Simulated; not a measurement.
# C₃H₈SSi: single points with varied inputs, part 2 of 2

Gaussian basis; the settings change from run to run. Earlier steps stand in the parts before.

## Step 9: RPBE/6-31G

Set apart from the defaults: a point charge of 1.00 e beside it, D4 dispersion, high accuracy, the search for lower states set to full.

Input file in.yaml:

```yaml
crystal:
  periodic: [false, false, false]
  atoms:
    - {symbol: C, position_ang: [-1.455552, -0.720521, 0.977493]}
    - {symbol: C, position_ang: [-0.263193, -1.160192, 0.597743]}
    - {symbol: C, position_ang: [1.008535, -0.441530, 0.864860]}
    - {symbol: S, position_ang: [1.860188, 0.072401, -0.675549]}
    - {symbol: Si, position_ang: [0.343423, 1.277319, -1.564232]}
    - {symbol: H, position_ang: [-1.567101, 0.205045, 1.533708]}
    - {symbol: H, position_ang: [-2.360410, -1.270054, 0.747104]}
    - {symbol: H, position_ang: [-0.179102, -2.083125, 0.029582]}
    - {symbol: H, position_ang: [0.845305, 0.436407, 1.492243]}
    - {symbol: H, position_ang: [1.733810, -1.089064, 1.363728]}
    - {symbol: H, position_ang: [-0.772054, 0.493052, -2.150844]}
    - {symbol: H, position_ang: [1.039001, 2.023725, -2.642410]}
    - {symbol: H, position_ang: [-0.212450, 2.221736, -0.558626]}
basis:
  gaussian: {orbitals: 6-31G, point_charges: [{charge: 1.00, position_ang: [4.918, 0.358, 0.595]}]}
hamiltonian: {xc: {name: RPBE}, dispersion: d4}
accuracy: high
scf: {lower_state_search: full}
output: {forces: true}
```

Started as:

```
dft run in.yaml --threads 4 --pin off --events-out ev --progress --plain --max-ram 10444MiB
```

Standard output, cut to the lines that bear on the results:

```text
Functional definition: RPBE
  name "RPBE"
  cite "Hammer, Hansen & Nørskov, Phys. Rev. B 59, 7413 (1999) doi:10.1103/PhysRevB.59.7413"
  cite "Perdew, Burke & Ernzerhof, Phys. Rev. Lett. 77, 3865 (1996) doi:10.1103/PhysRevLett.77.3865"
[...]
1830 factors; integrals over basis functions are off by at most 3.9e-9 eV
[...]
mean field -21950.05729244 eV, -806.6497272138 hartree, gradient 4.4e-8 eV, S^2 0.000000; 0 other end points of the search recorded, 0 dependent functions left out
[...]
reference -21950.05729575 eV, -806.6497273355 hartree; 28, 28 occupied and 41, 41 virtual orbitals, 1830 factors
Total energy: -21951.19019771 eV, -806.6913607147 hartree
Atom 0 at    -1.455552    -0.720521     0.977493 Å, force    -0.954036     0.437788     0.295759 eV/Å
Atom 1 at    -0.263193    -1.160192     0.597743 Å, force     0.723149    -0.589858    -0.392854 eV/Å
[...]
Atom 3 at     1.860188     0.072401    -0.675549 Å, force     2.657696    -0.518047    -0.385498 eV/Å
Atom 4 at     0.343423     1.277319    -1.564232 Å, force    -1.315309     1.091597    -0.981229 eV/Å
Atom 5 at    -1.567101     0.205045     1.533708 Å, force    -0.120013     0.291674     0.199919 eV/Å
Atom 6 at    -2.360410    -1.270054     0.747104 Å, force    -0.310305    -0.138556    -0.026462 eV/Å
Atom 7 at    -0.179102    -2.083125     0.029582 Å, force     0.087661    -0.292199    -0.165165 eV/Å
Atom 8 at     0.845305     0.436407     1.492243 Å, force    -0.111574     0.297054     0.239608 eV/Å
Atom 9 at     1.733810    -1.089064     1.363728 Å, force     0.171576    -0.298623     0.263171 eV/Å
Atom 10 at    -0.772054     0.493052    -2.150844 Å, force    -0.195153    -0.320692    -0.104251 eV/Å
Atom 11 at     1.039001     2.023725    -2.642410 Å, force     0.257043     0.207690    -0.279635 eV/Å
Atom 12 at    -0.212450     2.221736    -0.558626 Å, force    -0.065405     0.237969     0.371091 eV/Å
Dipole moment:    -0.880716     0.037893     0.131729 e Å
```

It took 2.7 s on 4 threads of Arm Neoverse V2, shared host.

Largest force 2.735 eV/Å, dipole 4.28 D.

## Step 10: wB97X/6-31++G**

Set apart from the defaults: charge -1, multiplicity 2, coordinates scaled by 1.05.

Input file in.yaml:

```yaml
crystal:
  periodic: [false, false, false]
  atoms:
    - {symbol: C, position_ang: [-1.528330, -0.756547, 1.026368]}
    - {symbol: C, position_ang: [-0.276352, -1.218201, 0.627630]}
    - {symbol: C, position_ang: [1.058961, -0.463607, 0.908103]}
    - {symbol: S, position_ang: [1.953198, 0.076021, -0.709326]}
    - {symbol: Si, position_ang: [0.360594, 1.341185, -1.642443]}
    - {symbol: H, position_ang: [-1.645456, 0.215297, 1.610394]}
    - {symbol: H, position_ang: [-2.478431, -1.333556, 0.784459]}
    - {symbol: H, position_ang: [-0.188057, -2.187282, 0.031061]}
    - {symbol: H, position_ang: [0.887570, 0.458227, 1.566855]}
    - {symbol: H, position_ang: [1.820501, -1.143517, 1.431914]}
    - {symbol: H, position_ang: [-0.810657, 0.517704, -2.258386]}
    - {symbol: H, position_ang: [1.090951, 2.124911, -2.774531]}
    - {symbol: H, position_ang: [-0.223073, 2.332823, -0.586557]}
basis:
  gaussian: {orbitals: "6-31++G**"}
total_charge: -1
magnetization: {spin_polarized: true, initial_magnetization: 1}
hamiltonian: {xc: {name: wB97X}}
```

Same command.

Standard output, cut to the lines that bear on the results:

```text
Functional definition: wB97X
  name "wB97X"
  cite "Chai & Head-Gordon, J. Chem. Phys. 128, 084106 (2008) doi:10.1063/1.2834918"
  cite "Becke, J. Chem. Phys. 107, 8554 (1997) doi:10.1063/1.475007"
[...]
  # The coefficients of nought are those of the uniform gas.
[...]
      + exact_x_lr(omega)
[...]
      + integral(e_c_pw_opposite_spin*poly(b97_u_opposite, 1, cos1, cos2, cos3, cos4))
1570 factors; their error is unknown
398 factors; integrals over basis functions are off by at most 1.9e-5 eV
[...]
mean field -21950.90377410 eV, -806.6808348411 hartree, gradient 7.1e-6 eV, S^2 0.751496; 6 other end points of the search recorded, 0 dependent functions left out
reference -21950.90377351 eV, -806.6808348197 hartree; 29, 28 occupied and 122, 123 virtual orbitals, 1570 factors
Total energy: -21950.90377351 eV, -806.6808348197 hartree
```

Wall time 42 s (4 threads of Arm Neoverse V2, shared host); peak memory 1.1 GiB.

⟨S²⟩ 0.751.

## Step 11: The runs in one table

| level | charge | multiplicity | geometry | functions | energy (eV) | time |
| --- | --- | --- | --- | --- | --- | --- |
| wPBEh/def2-TZVPP | 0 | 1 | shaken, point charge | 289 | -21946.916 | 6 s |
| revPBE/aug-cc-pVTZ | 0 | 1 | relaxed | 422 | -21952.437 | 61 s |
| wB97X-V/cc-pVDZ | 0 | 1 | relaxed | 118 | -21950.564 | 3 s |
| revPBE/def2-SVP | 0 | 1 | shaken | 118 | -21931.498 | 0.95 s |
| B3LYP/STO-3G | 0 | 1 | relaxed | 41 | -21704.897 | 0.45 s |
| BLYP/6-31G* | 0 | 1 | relaxed | 99 | -21950.837 | 1.1 s |
| wB97/def2-SVPD | 0 | 1 | shaken | 175 | -21943.866 | 6 s |
| RPBE/6-31G | 0 | 1 | relaxed, point charge | 69 | -21951.190 | 2.7 s |
| wB97X/6-31++G** | -1 | 2 | scaled | 151 | -21950.904 | 42 s |

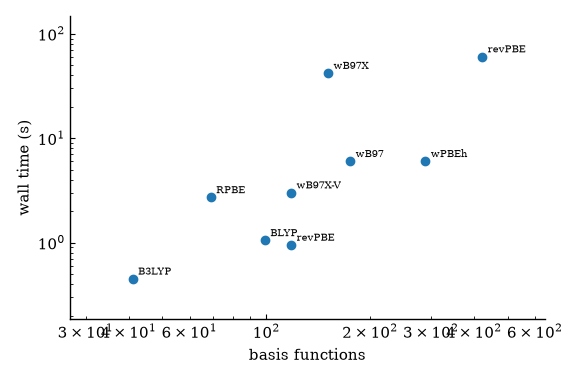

Wall time against the number of basis functions (shared host).

## Step 12: What came out

What follows sums up all 2 parts.

```
                                         quantity                     value
                                             runs                         9
                                         quickest      B3LYP/STO-3G, 0.45 s
                                          slowest  revPBE/aug-cc-pVTZ, 61 s
spread of total energies, same state and geometry                  247.5 eV
                  dipole, same state and geometry            1.43 to 1.68 D
```

**Reading.** Run time spans a factor of 134, from B3LYP/STO-3G to revPBE/aug-cc-pVTZ. The jobs differ in tasks and options as well as level. Total energies at one charge and spin differ by 248 eV between levels, so only differences within one level mean anything. At the PBE0-D4/def2-TZVP geometry and in the same state, runs without warnings or point charges leave forces up to 1.09 eV/Å (BLYP/6-31G*), against 8.3 eV/Å where the atoms were moved. At that geometry and state the dipole changes by 17 % between the lowest and highest value.
